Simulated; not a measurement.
# BGeH2 (doublet): PBE, BLYP, PBE0, B3LYP over vertical spin and charge gaps, def2-QZVPP

How well do these functionals follow the top wave-function level for BGeH2 (doublet) over vertical spin and charge gaps?

Method: def2-QZVPP, all electrons in the functionals; program: unnamed code, Gaussian basis.

To be run: PBE, BLYP, PBE0, B3LYP, at charge 0, doublet; charge 0, quartet; charge 1, singlet; charge 1, triplet.

23 further runs of the same task are left out: 3 that didn't finish, 20 set aside as unsound or not needed.

**1. The geometry**

The geometry is a PBE0/def2-TZVP stationary point (not a proven minimum). No spin-orbit coupling is included. The filled d shell of Ge may be among the frozen orbitals whatever the setting's name suggests; the logs give the count.

4 atoms, charge 0, spin multiplicity 2.

Atoms are counted from 1 here; the program's logs count them from 0.

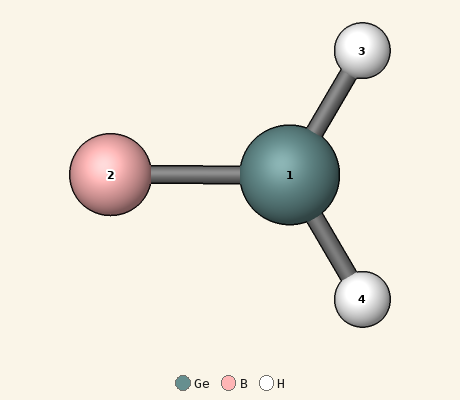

The structure; germanium teal, boron pink, hydrogen white; atoms are numbered from 1 in the order of the file.

Coordinates:

```xyz
4
charge 0, multiplicity 2
Ge    0.00000    0.00000   -0.22040
B     0.00000    0.00000    1.66478
H     0.00000    1.31339   -0.98618
H     0.00000   -1.31339   -0.98618
```

No dispersion term is added. B3LYP takes the VWN-RPA correlation.

The geometry shown and the zero of energy belong to the point charge 0, doublet. The yardstick, RCCSD(T), and other wave-function levels (R restricted, U unrestricted, valence and pair active spaces) come from earlier runs.

**2. PBE, charge 0, doublet**

The input, in.yaml:

```yaml
crystal:
  periodic: [false, false, false]
  atoms:
    - {symbol: Ge, position_ang: [0.000000, 0.000000, -0.220401]}
    - {symbol: B, position_ang: [0.000000, 0.000000, 1.664781]}
    - {symbol: H, position_ang: [0.000000, 1.313392, -0.986177]}
    - {symbol: H, position_ang: [0.000000, -1.313392, -0.986177]}
basis:
  gaussian: {orbitals: "def2-QZVPP.json"}
magnetization: {spin_polarized: true, initial_magnetization: 1}
hamiltonian: {xc: {name: PBE}}
output: {orbitals: {seedname: orbitals}}
```

Command:

```sh
> dft run in.yaml --threads 1 --pin off --events-out ev --progress --plain --max-ram 2393MiB
```

Output:

```text
Functional definition: PBE
  name "PBE"
  cite "Perdew, Burke & Ernzerhof, Phys. Rev. Lett. 77, 3865 (1996) doi:10.1103/PhysRevLett.77.3865"
  parent pbe
  parameter kappa = 0.804
  parameter beta = 0.06672455060314922
  exchange = pbe_x(kappa = kappa, mu = beta*pi^2/3)
  correlation = pbe_c(beta = beta)
826 factors; their error is unknown
mean field evaluation 1: about -57211.1478 eV, gradient 2.2e1 eV
mean field evaluation 2: about -57201.1797 eV, gradient 4.3e1 eV
mean field evaluation 4: about -57212.3316 eV, gradient 1.1e1 eV
mean field evaluation 8: about -57213.5474 eV, gradient 3.8e-1 eV
mean field evaluation 16: about -57213.5388 eV, gradient 2.8e-4 eV
mean field evaluation 32: about -57213.2066 eV, gradient 1.1e-3 eV
mean field evaluation 64: about -57212.7615 eV, gradient 4.3e-2 eV
mean field evaluation 96: about -57212.5875 eV, gradient 9.3e-1 eV
mean field evaluation 128: about -57212.1215 eV, gradient 5.8e0 eV
mean field -57213.53883219 eV, -2102.5587713536 hartree, gradient 9.0e-6 eV, S^2 0.775030; 16 other end points of the search recorded, 0 dependent functions left out
reference -57213.53887252 eV, -2102.5587728354 hartree; 20, 19 occupied and 186, 187 virtual orbitals, 826 factors
Total energy: -57213.53887252 eV, -2102.5587728354 hartree
```

It took 45 s on 1 thread of Arm Neoverse V2, shared host; peak memory 0.46 GiB.

From the report: ⟨S²⟩ of the determinant 0.775 (pure doublet: 0.75).

**3. PBE, charge 0, quartet**

in.yaml, as its differences from that of step 2:

```diff
@@ -9,3 +9,3 @@
   gaussian: {orbitals: "def2-QZVPP.json"}
-magnetization: {spin_polarized: true, initial_magnetization: 1}
+magnetization: {spin_polarized: true, initial_magnetization: 3}
 hamiltonian: {xc: {name: PBE}}
```

The command is unchanged.

Output:

```text
Functional definition: PBE
  name "PBE"
  cite "Perdew, Burke & Ernzerhof, Phys. Rev. Lett. 77, 3865 (1996) doi:10.1103/PhysRevLett.77.3865"
  parent pbe
  parameter kappa = 0.804
  parameter beta = 0.06672455060314922
  exchange = pbe_x(kappa = kappa, mu = beta*pi^2/3)
  correlation = pbe_c(beta = beta)
826 factors; their error is unknown
mean field evaluation 1: about -57211.0817 eV, gradient 2.2e1 eV
mean field evaluation 2: about -57208.8574 eV, gradient 3.2e1 eV
mean field evaluation 4: about -57213.0670 eV, gradient 1.9e0 eV
mean field evaluation 8: about -57213.0916 eV, gradient 6.2e-2 eV
mean field evaluation 16: about -57211.1553 eV, gradient 6.1e0 eV
mean field -57213.09156644 eV, -2102.5423346403 hartree, gradient 1.6e-5 eV, S^2 3.751812; 0 other end points of the search recorded, 0 dependent functions left out
reference -57213.09161203 eV, -2102.5423363159 hartree; 21, 18 occupied and 185, 188 virtual orbitals, 826 factors
Total energy: -57213.09161203 eV, -2102.5423363159 hartree
```

It took 4.5 s on 1 thread of Arm Neoverse V2, shared host.

From the report: ⟨S²⟩ of the determinant 3.752 (pure quartet: 3.75).

From charge 0, doublet: +10.3 kcal/mol.

**4. PBE, charge 1, singlet**

in.yaml, as its differences from that of step 3:

```diff
@@ -9,3 +9,4 @@
   gaussian: {orbitals: "def2-QZVPP.json"}
-magnetization: {spin_polarized: true, initial_magnetization: 3}
+total_charge: 1
+magnetization: {spin_polarized: true, initial_magnetization: 0}
 hamiltonian: {xc: {name: PBE}}
```

The command is unchanged.

Output:

```text
Functional definition: PBE
  name "PBE"
  cite "Perdew, Burke & Ernzerhof, Phys. Rev. Lett. 77, 3865 (1996) doi:10.1103/PhysRevLett.77.3865"
  parent pbe
  parameter kappa = 0.804
  parameter beta = 0.06672455060314922
  exchange = pbe_x(kappa = kappa, mu = beta*pi^2/3)
  correlation = pbe_c(beta = beta)
826 factors; their error is unknown
mean field evaluation 1: about -57200.7898 eV, gradient 1.9e1 eV
mean field evaluation 2: about -57199.1423 eV, gradient 2.5e1 eV
mean field evaluation 4: about -57202.9193 eV, gradient 1.1e1 eV
mean field evaluation 8: about -57202.9191 eV, gradient 1.1e1 eV
mean field evaluation 16: about -57204.8143 eV, gradient 3.9e0 eV
mean field evaluation 32: about -57205.2471 eV, gradient 2.3e0 eV
mean field evaluation 64: about -57205.0833 eV, gradient 4.9e0 eV
mean field evaluation 96: about -57203.7465 eV, gradient 7.9e-1 eV
mean field evaluation 128: about -57205.2734 eV, gradient 7.4e-6 eV
mean field -57205.27336383 eV, -2102.2550209938 hartree, gradient 7.4e-6 eV, S^2 1.005016; 9 other end points of the search recorded, 0 dependent functions left out
reference -57205.27340903 eV, -2102.2550226548 hartree; 19, 19 occupied and 187, 187 virtual orbitals, 826 factors
Total energy: -57205.27340903 eV, -2102.2550226548 hartree
```

Wall time 40 s (1 thread of Arm Neoverse V2, shared host); peak memory 0.48 GiB.

From the report: ⟨S²⟩ of the determinant 1.005 (pure singlet: 0.00). The determinant is far from a pure spin state, so its energy mixes those of several spin states (harmless only where they are near-degenerate, as at dissociation).

From charge 0, doublet: +190.6 kcal/mol.

**5. PBE, charge 1, triplet**

in.yaml, as its differences from that of step 4:

```diff
@@ -10,3 +10,3 @@
 total_charge: 1
-magnetization: {spin_polarized: true, initial_magnetization: 0}
+magnetization: {spin_polarized: true, initial_magnetization: 2}
 hamiltonian: {xc: {name: PBE}}
```

Launched as before.

Output:

```text
Functional definition: PBE
  name "PBE"
  cite "Perdew, Burke & Ernzerhof, Phys. Rev. Lett. 77, 3865 (1996) doi:10.1103/PhysRevLett.77.3865"
  parent pbe
  parameter kappa = 0.804
  parameter beta = 0.06672455060314922
  exchange = pbe_x(kappa = kappa, mu = beta*pi^2/3)
  correlation = pbe_c(beta = beta)
826 factors; their error is unknown
mean field evaluation 1: about -57204.2945 eV, gradient 1.6e1 eV
mean field evaluation 2: about -57205.2115 eV, gradient 9.5e0 eV
mean field evaluation 4: about -57205.5852 eV, gradient 1.2e0 eV
mean field evaluation 8: about -57205.5837 eV, gradient 3.9e-2 eV
mean field evaluation 16: about -57203.6997 eV, gradient 6.1e0 eV
mean field -57205.58373136 eV, -2102.2664267903 hartree, gradient 1.5e-5 eV, S^2 2.002806; 0 other end points of the search recorded, 0 dependent functions left out
reference -57205.58377861 eV, -2102.2664285266 hartree; 20, 18 occupied and 186, 188 virtual orbitals, 826 factors
Total energy: -57205.58377861 eV, -2102.2664285266 hartree
```

Wall time 4.8 s (1 thread of Arm Neoverse V2, shared host).

From the report: ⟨S²⟩ of the determinant 2.003 (pure triplet: 2.00).

From charge 0, doublet: +183.4 kcal/mol.

**6. BLYP, charge 0, doublet**

in.yaml, as its differences from that of step 5:

```diff
@@ -9,5 +9,3 @@
   gaussian: {orbitals: "def2-QZVPP.json"}
-total_charge: 1
-magnetization: {spin_polarized: true, initial_magnetization: 2}
-hamiltonian: {xc: {name: PBE}}
-output: {orbitals: {seedname: orbitals}}
+magnetization: {spin_polarized: true, initial_magnetization: 1}
+hamiltonian: {xc: {name: BLYP}}
```

Same command.

Output:

```text
Functional definition: BLYP
  name "BLYP"
  cite "Becke, Phys. Rev. A 38, 3098 (1988) doi:10.1103/PhysRevA.38.3098"
  cite "Lee, Yang & Parr, Phys. Rev. B 37, 785 (1988) doi:10.1103/PhysRevB.37.785"
  parameter beta = 0.0042
  parameter a = 0.04918
  parameter b = 0.132
  parameter c = 0.2533
  parameter d = 0.349
  exchange = b88_x(beta = beta)
  correlation = lyp_c(a = a, b = b, c = c, d = d)
826 factors; their error is unknown
mean field evaluation 1: about -57222.0449 eV, gradient 2.3e1 eV
mean field evaluation 2: about -57210.9294 eV, gradient 4.5e1 eV
mean field evaluation 4: about -57223.3771 eV, gradient 1.1e1 eV
mean field evaluation 8: about -57224.6382 eV, gradient 3.7e-1 eV
mean field evaluation 16: about -57224.6295 eV, gradient 2.3e-3 eV
mean field evaluation 32: about -57224.3703 eV, gradient 1.1e-3 eV
mean field evaluation 64: about -57223.7565 eV, gradient 8.9e-3 eV
mean field evaluation 96: about -57224.2443 eV, gradient 1.4e0 eV
mean field evaluation 128: about -57224.5994 eV, gradient 5.8e-1 eV
mean field -57224.62954673 eV, -2102.9663475953 hartree, gradient 9.0e-6 eV, S^2 0.764066; 15 other end points of the search recorded, 0 dependent functions left out
reference -57224.62984039 eV, -2102.9663583870 hartree; 20, 19 occupied and 186, 187 virtual orbitals, 826 factors
Total energy: -57224.62984039 eV, -2102.9663583870 hartree
```

Wall time 55 s (1 thread of Arm Neoverse V2, shared host); peak memory 0.51 GiB.

From the report: ⟨S²⟩ of the determinant 0.764 (pure doublet: 0.75).

**7. BLYP, charge 0, quartet**

in.yaml, as its differences from that of step 6:

```diff
@@ -9,3 +9,3 @@
   gaussian: {orbitals: "def2-QZVPP.json"}
-magnetization: {spin_polarized: true, initial_magnetization: 1}
+magnetization: {spin_polarized: true, initial_magnetization: 3}
 hamiltonian: {xc: {name: BLYP}}
```

Launched as before.

Output:

```text
Functional definition: BLYP
  name "BLYP"
  cite "Becke, Phys. Rev. A 38, 3098 (1988) doi:10.1103/PhysRevA.38.3098"
  cite "Lee, Yang & Parr, Phys. Rev. B 37, 785 (1988) doi:10.1103/PhysRevB.37.785"
  parameter beta = 0.0042
  parameter a = 0.04918
  parameter b = 0.132
  parameter c = 0.2533
  parameter d = 0.349
  exchange = b88_x(beta = beta)
  correlation = lyp_c(a = a, b = b, c = c, d = d)
826 factors; their error is unknown
mean field evaluation 1: about -57221.6468 eV, gradient 2.4e1 eV
mean field evaluation 2: about -57218.6676 eV, gradient 3.5e1 eV
mean field evaluation 4: about -57223.9474 eV, gradient 2.2e0 eV
mean field evaluation 8: about -57223.9827 eV, gradient 7.3e-2 eV
mean field evaluation 16: about -57222.0923 eV, gradient 6.1e0 eV
mean field -57223.98273688 eV, -2102.9425777717 hartree, gradient 2.4e-5 eV, S^2 3.751642; 0 other end points of the search recorded, 0 dependent functions left out
reference -57223.98303766 eV, -2102.9425888253 hartree; 21, 18 occupied and 185, 188 virtual orbitals, 826 factors
Total energy: -57223.98303766 eV, -2102.9425888253 hartree
```

Wall time 5.5 s (1 thread of Arm Neoverse V2, shared host).

From the report: ⟨S²⟩ of the determinant 3.752 (pure quartet: 3.75).

From charge 0, doublet: +14.9 kcal/mol.

**8. BLYP, charge 1, singlet**

in.yaml, as its differences from that of step 7:

```diff
@@ -9,3 +9,4 @@
   gaussian: {orbitals: "def2-QZVPP.json"}
-magnetization: {spin_polarized: true, initial_magnetization: 3}
+total_charge: 1
+magnetization: {spin_polarized: true, initial_magnetization: 0}
 hamiltonian: {xc: {name: BLYP}}
```

The command is unchanged.

Output:

```text
Functional definition: BLYP
  name "BLYP"
  cite "Becke, Phys. Rev. A 38, 3098 (1988) doi:10.1103/PhysRevA.38.3098"
  cite "Lee, Yang & Parr, Phys. Rev. B 37, 785 (1988) doi:10.1103/PhysRevB.37.785"
  parameter beta = 0.0042
  parameter a = 0.04918
  parameter b = 0.132
  parameter c = 0.2533
  parameter d = 0.349
  exchange = b88_x(beta = beta)
  correlation = lyp_c(a = a, b = b, c = c, d = d)
826 factors; their error is unknown
mean field evaluation 1: about -57211.9227 eV, gradient 2.0e1 eV
mean field evaluation 2: about -57210.6222 eV, gradient 2.4e1 eV
mean field evaluation 4: about -57214.3577 eV, gradient 1.1e1 eV
mean field evaluation 8: about -57214.3576 eV, gradient 1.1e1 eV
mean field evaluation 16: about -57216.0576 eV, gradient 3.5e0 eV
mean field evaluation 32: about -57216.4924 eV, gradient 2.9e-6 eV
mean field evaluation 64: about -57214.9838 eV, gradient 3.1e-3 eV
mean field evaluation 96: about -57215.3049 eV, gradient 3.2e-2 eV
mean field evaluation 128: about -57216.4014 eV, gradient 8.1e-2 eV
mean field -57216.49236362 eV, -2102.6673116315 hartree, gradient 2.8e-6 eV, S^2 1.004120; 10 other end points of the search recorded, 0 dependent functions left out
reference -57216.49266597 eV, -2102.6673227429 hartree; 19, 19 occupied and 187, 187 virtual orbitals, 826 factors
Total energy: -57216.49266597 eV, -2102.6673227429 hartree
```

Run time: 48 s. Hardware: 1 thread of Arm Neoverse V2, shared host; peak memory 0.51 GiB.

From the report: ⟨S²⟩ of the determinant 1.004 (pure singlet: 0.00). The determinant is far from a pure spin state, so its energy mixes those of several spin states (harmless only where they are near-degenerate, as at dissociation).

From charge 0, doublet: +187.6 kcal/mol.

**9. BLYP, charge 1, triplet**

in.yaml, as its differences from that of step 8:

```diff
@@ -10,3 +10,3 @@
 total_charge: 1
-magnetization: {spin_polarized: true, initial_magnetization: 0}
+magnetization: {spin_polarized: true, initial_magnetization: 2}
 hamiltonian: {xc: {name: BLYP}}
```

The command is unchanged.

Output:

```text
Functional definition: BLYP
  name "BLYP"
  cite "Becke, Phys. Rev. A 38, 3098 (1988) doi:10.1103/PhysRevA.38.3098"
  cite "Lee, Yang & Parr, Phys. Rev. B 37, 785 (1988) doi:10.1103/PhysRevB.37.785"
  parameter beta = 0.0042
  parameter a = 0.04918
  parameter b = 0.132
  parameter c = 0.2533
  parameter d = 0.349
  exchange = b88_x(beta = beta)
  correlation = lyp_c(a = a, b = b, c = c, d = d)
826 factors; their error is unknown
mean field evaluation 1: about -57215.2811 eV, gradient 1.7e1 eV
mean field evaluation 2: about -57216.2962 eV, gradient 1.1e1 eV
mean field evaluation 4: about -57216.7459 eV, gradient 2.2e-1 eV
mean field evaluation 8: about -57216.7372 eV, gradient 1.3e-1 eV
mean field evaluation 16: about -57216.7372 eV, gradient 1.3e-5 eV
mean field -57216.73720798 eV, -2102.6763094959 hartree, gradient 1.3e-5 eV, S^2 2.001821; 0 other end points of the search recorded, 0 dependent functions left out
reference -57216.73751243 eV, -2102.6763206841 hartree; 20, 18 occupied and 186, 188 virtual orbitals, 826 factors
Total energy: -57216.73751243 eV, -2102.6763206841 hartree
```

It took 6 s on 1 thread of Arm Neoverse V2, shared host.

From the report: ⟨S²⟩ of the determinant 2.002 (pure triplet: 2.00).

From charge 0, doublet: +182.0 kcal/mol.

**10. PBE0, charge 0, doublet**

in.yaml, as its differences from that of step 9:

```diff
@@ -9,4 +9,4 @@
   gaussian: {orbitals: "def2-QZVPP.json"}
-total_charge: 1
-magnetization: {spin_polarized: true, initial_magnetization: 2}
-hamiltonian: {xc: {name: BLYP}}
+magnetization: {spin_polarized: true, initial_magnetization: 1}
+hamiltonian: {xc: {name: PBE0}}
+output: {orbitals: {seedname: orbitals}}
```

Launched as before.

Output:

```text
Functional definition: PBE0
  name "PBE0"
  cite "Adamo & Barone, J. Chem. Phys. 110, 6158 (1999) doi:10.1063/1.478522"
  cite "Perdew, Burke & Ernzerhof, Phys. Rev. Lett. 77, 3865 (1996) doi:10.1103/PhysRevLett.77.3865"
  parent pbe
  parameter a = 0.25
  parameter kappa = 0.804
  parameter beta = 0.06672455060314922
  exchange = (1 - a)*pbe_x(kappa = kappa, mu = beta*pi^2/3) + a*exact_x
  correlation = pbe_c(beta = beta)
873 factors; their error is unknown
mean field evaluation 1: about -57213.7205 eV, gradient 1.4e1 eV
mean field evaluation 2: about -57213.6662 eV, gradient 1.5e1 eV
mean field evaluation 4: about -57214.5930 eV, gradient 5.8e-1 eV
mean field evaluation 8: about -57214.7364 eV, gradient 3.5e-2 eV
mean field evaluation 16: about -57214.8041 eV, gradient 6.2e-1 eV
mean field evaluation 32: about -57214.8858 eV, gradient 1.1e-1 eV
mean field evaluation 64: about -57214.9992 eV, gradient 6.5e-1 eV
mean field -57215.03513479 eV, -2102.6137594599 hartree, gradient 1.7e-6 eV, S^2 0.806662; 6 other end points of the search recorded, 0 dependent functions left out
reference -57215.03516512 eV, -2102.6137605745 hartree; 20, 19 occupied and 186, 187 virtual orbitals, 873 factors
Total energy: -57215.03516512 eV, -2102.6137605745 hartree
```

Run time: 42 s. Hardware: 1 thread of Arm Neoverse V2, shared host; peak memory 0.66 GiB.

From the report: ⟨S²⟩ of the determinant 0.807 (pure doublet: 0.75).

**11. PBE0, charge 0, quartet**

in.yaml, as its differences from that of step 10:

```diff
@@ -9,3 +9,3 @@
   gaussian: {orbitals: "def2-QZVPP.json"}
-magnetization: {spin_polarized: true, initial_magnetization: 1}
+magnetization: {spin_polarized: true, initial_magnetization: 3}
 hamiltonian: {xc: {name: PBE0}}
```

The command is unchanged.

Output:

```text
Functional definition: PBE0
  name "PBE0"
  cite "Adamo & Barone, J. Chem. Phys. 110, 6158 (1999) doi:10.1063/1.478522"
  cite "Perdew, Burke & Ernzerhof, Phys. Rev. Lett. 77, 3865 (1996) doi:10.1103/PhysRevLett.77.3865"
  parent pbe
  parameter a = 0.25
  parameter kappa = 0.804
  parameter beta = 0.06672455060314922
  exchange = (1 - a)*pbe_x(kappa = kappa, mu = beta*pi^2/3) + a*exact_x
  correlation = pbe_c(beta = beta)
873 factors; their error is unknown
mean field evaluation 1: about -57213.5515 eV, gradient 1.5e1 eV
mean field evaluation 2: about -57213.7821 eV, gradient 1.5e1 eV
mean field evaluation 4: about -57214.5721 eV, gradient 9.2e-1 eV
mean field evaluation 8: about -57214.5779 eV, gradient 3.1e-2 eV
mean field evaluation 16: about -57214.7200 eV, gradient 4.0e-5 eV
mean field -57214.72000220 eV, -2102.6021785506 hartree, gradient 4.0e-5 eV, S^2 3.752209; 0 other end points of the search recorded, 0 dependent functions left out
reference -57214.72003629 eV, -2102.6021798034 hartree; 21, 18 occupied and 185, 188 virtual orbitals, 873 factors
Total energy: -57214.72003629 eV, -2102.6021798034 hartree
```

Run time: 7.5 s. Hardware: 1 thread of Arm Neoverse V2, shared host; peak memory 0.43 GiB.

From the report: ⟨S²⟩ of the determinant 3.752 (pure quartet: 3.75).

From charge 0, doublet: +7.3 kcal/mol.

**12. PBE0, charge 1, singlet**

in.yaml, as its differences from that of step 11:

```diff
@@ -9,3 +9,4 @@
   gaussian: {orbitals: "def2-QZVPP.json"}
-magnetization: {spin_polarized: true, initial_magnetization: 3}
+total_charge: 1
+magnetization: {spin_polarized: true, initial_magnetization: 0}
 hamiltonian: {xc: {name: PBE0}}
```

Same command.

Output:

```text
Functional definition: PBE0
  name "PBE0"
  cite "Adamo & Barone, J. Chem. Phys. 110, 6158 (1999) doi:10.1063/1.478522"
  cite "Perdew, Burke & Ernzerhof, Phys. Rev. Lett. 77, 3865 (1996) doi:10.1103/PhysRevLett.77.3865"
  parent pbe
  parameter a = 0.25
  parameter kappa = 0.804
  parameter beta = 0.06672455060314922
  exchange = (1 - a)*pbe_x(kappa = kappa, mu = beta*pi^2/3) + a*exact_x
  correlation = pbe_c(beta = beta)
873 factors; their error is unknown
mean field evaluation 1: about -57203.0352 eV, gradient 1.5e1 eV
mean field evaluation 2: about -57199.8004 eV, gradient 2.5e1 eV
mean field evaluation 4: about -57204.8962 eV, gradient 1.1e0 eV
mean field evaluation 8: about -57205.0429 eV, gradient 1.9e-2 eV
mean field evaluation 16: about -57205.1709 eV, gradient 1.8e0 eV
mean field evaluation 32: about -57206.6848 eV, gradient 1.2e0 eV
mean field evaluation 64: about -57206.8451 eV, gradient 1.1e-6 eV
mean field -57206.84510125 eV, -2102.3127812786 hartree, gradient 1.5e-5 eV, S^2 1.006912; 5 other end points of the search recorded, 0 dependent functions left out
reference -57206.84513525 eV, -2102.3127825281 hartree; 19, 19 occupied and 187, 187 virtual orbitals, 873 factors
Total energy: -57206.84513525 eV, -2102.3127825281 hartree
```

Run time: 44 s. Hardware: 1 thread of Arm Neoverse V2, shared host; peak memory 0.62 GiB.

From the report: ⟨S²⟩ of the determinant 1.007 (pure singlet: 0.00). The determinant is far from a pure spin state, so its energy mixes those of several spin states (harmless only where they are near-degenerate, as at dissociation).

From charge 0, doublet: +188.9 kcal/mol.

**13. PBE0, charge 1, triplet**

in.yaml, as its differences from that of step 12:

```diff
@@ -10,3 +10,3 @@
 total_charge: 1
-magnetization: {spin_polarized: true, initial_magnetization: 0}
+magnetization: {spin_polarized: true, initial_magnetization: 2}
 hamiltonian: {xc: {name: PBE0}}
```

Same command.

Output:

```text
Functional definition: PBE0
  name "PBE0"
  cite "Adamo & Barone, J. Chem. Phys. 110, 6158 (1999) doi:10.1063/1.478522"
  cite "Perdew, Burke & Ernzerhof, Phys. Rev. Lett. 77, 3865 (1996) doi:10.1103/PhysRevLett.77.3865"
  parent pbe
  parameter a = 0.25
  parameter kappa = 0.804
  parameter beta = 0.06672455060314922
  exchange = (1 - a)*pbe_x(kappa = kappa, mu = beta*pi^2/3) + a*exact_x
  correlation = pbe_c(beta = beta)
873 factors; their error is unknown
mean field evaluation 1: about -57206.2199 eV, gradient 1.1e1 eV
mean field evaluation 2: about -57206.8355 eV, gradient 5.3e0 eV
mean field evaluation 4: about -57207.0251 eV, gradient 6.9e-1 eV
mean field evaluation 8: about -57207.1716 eV, gradient 3.0e-1 eV
mean field evaluation 16: about -57207.1718 eV, gradient 1.5e-5 eV
mean field -57207.17175707 eV, -2102.3247856585 hartree, gradient 1.5e-5 eV, S^2 2.003001; 2 other end points of the search recorded, 0 dependent functions left out
reference -57207.17179256 eV, -2102.3247869627 hartree; 20, 18 occupied and 186, 188 virtual orbitals, 873 factors
Total energy: -57207.17179256 eV, -2102.3247869627 hartree
```

Wall time 8 s (1 thread of Arm Neoverse V2, shared host); peak memory 0.43 GiB.

From the report: ⟨S²⟩ of the determinant 2.003 (pure triplet: 2.00).

From charge 0, doublet: +181.3 kcal/mol.

[end of part 1 of 2]
